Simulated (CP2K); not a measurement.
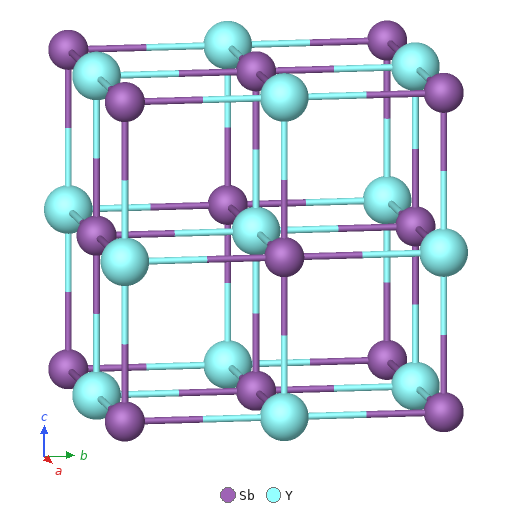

System: YSb, space group Fm-3m (No. 225). The picture shows the conventional cell.

The given structure:
```cif
data_structure
_symmetry_space_group_name_H-M 'P 1'
_symmetry_Int_Tables_number 1
_cell_length_a 4.3770
_cell_length_b 4.3770
_cell_length_c 4.3770
_cell_angle_alpha 60.000
_cell_angle_beta 60.000
_cell_angle_gamma 60.000
_cell_volume 59.29
loop_
_atom_site_label
_atom_site_type_symbol
_atom_site_fract_x
_atom_site_fract_y
_atom_site_fract_z
_atom_site_occupancy
Sb1 Sb 0.00000 0.00000 0.00000 1
Y1 Y 0.50000 0.50000 0.50000 1
```

How it was computed, with CP2K 2026.2: DFT in Gaussian orbitals with a plane-wave density, no spin polarisation; energies at scaled volumes of the given cell, shape and fractions fixed, counted from the fit's minimum, third-order Birch-Murnaghan fit. Level: PBEsol.

k mesh 8×8×8; occupations Fermi–Dirac; smearing width 0.05 eV; potentials GTH PBE with UZH DZVP basis; density cutoff 6123 eV; program settings ngrids 4, basis sets Sb DZVP-MOLOPT-PBE-GTH-q5, basis sets Y DZVP-MOLOPT-PBE-GTH-q11, cutoff ry 450 Ry, rel cutoff ry 60 Ry.

Describe the result: the energy against volume. The volume takes the values 27.87, 28.46, 29.05, 29.65, 30.24, 30.83, 31.43 Å³/atom.

A third-order Birch–Murnaghan fit gives V0 = 29.26 Å³/atom, B0 = 64.1 GPa and B′ = 3.9. The energy is 14.31 meV/atom at volume 27.87 Å³/atom and 28.53 meV/atom at 31.43 Å³/atom; the lowest computed point is at volume 29.05 Å³/atom (0.29 meV/atom), in a single well.

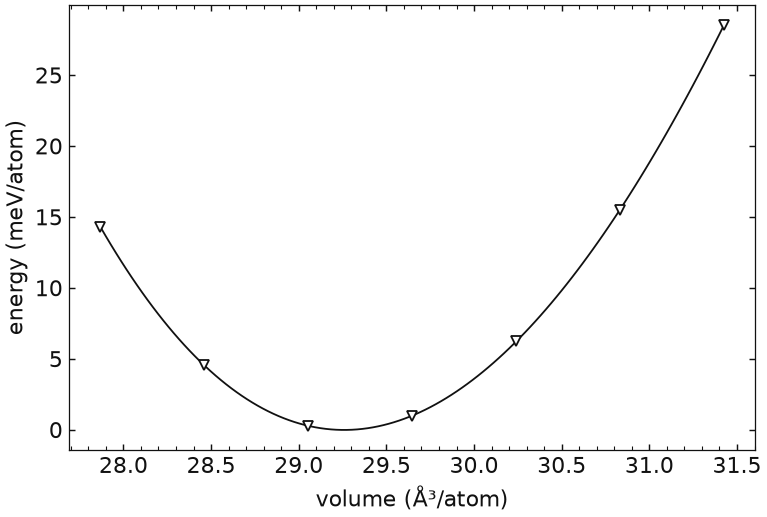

Time and hardware: the PBEsol equation of state behind this (2 atoms in its input) took 3.9 min of wall time on 2 threads of Arm Neoverse V1. The host was shared with other jobs.
